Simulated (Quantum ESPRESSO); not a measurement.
The vibrational modes at Γ computed for LiH, space group Fm-3m.

Computed with Quantum ESPRESSO 7.5: DFT LDA, scalar-relativistic, plane waves, PseudoDojo norm-conserving pseudopotentials. Settings: cutoff 81 Ry, 12×12×12 k-mesh, fixed occupations, acoustic sum rule “simple”.

The database entry behind the starting cell differs from later determinations by our own check (the deuteride, about 0.2 % short), so it need not match the best structure at ambient conditions.

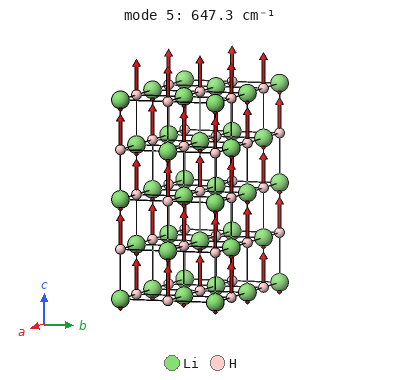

Displacement patterns of mode 5 at Γ; arrows are exaggerated. 2×1×2 conventional cells are drawn. Some periodic images of atoms are drawn too.

Q: Read off the main features.

2 atoms give 6 modes, of which three are translations at zero and 3 are optical. In the optical mode the centre of mass rests, so H takes the share M(Li)/(M(H) + M(Li)) = 87 % of the kinetic energy. The highest mode in this list at Γ, 647.3 cm⁻¹, is mostly motion of H (87 % of the kinetic energy).

Unit eigenvectors of the mass-weighted matrix after the sum rule; no LO-TO term. Modes at Γ, with each element's share of the kinetic energy:

```
mode  frequency (cm⁻¹)  symmetry  Li %  H %
   1               0.0  acoustic    87   13
   2               0.0  acoustic    87   13
   3               0.0  acoustic    87   13
   4             647.3       T1u    13   87
   5             647.3       T1u    13   87
   6             647.3       T1u    13   87
```

Measured cost of this study's runs, whether or not they are used above (LDA, LiH, 2 atoms, k-mesh 12×12×12, cutoff 81 Ry), on shared hosts:

| program | run | hardware | wall time |
| --- | --- | --- | --- |
| Quantum ESPRESSO's pw.x | SCF | 4 MPI ranks of Arm Neoverse V2 | 1.7 s |
| Quantum ESPRESSO's ph.x | phonons by linear response | 4 MPI ranks of Arm Neoverse V2 | 12 s |
| Quantum ESPRESSO's dynmat.x | zone-centre modes, IR and Raman | 1 thread of Arm Neoverse V2 | 0.45 s |

Each time is that of one step. Some steps read the files of earlier runs, which need not all be listed here.

[Host names and launcher messages were left out of these logs when they were recorded.]

[Logs are printed without paths, hosts, clocks, repeated set-up lines and the standing remarks that a program may print on its own settings, such as how far it seeks lower states.]

[Hosts, paths, dates, database ids (printed as entryN), source tags and the programs' standing remarks are cut or masked in the printed files.]
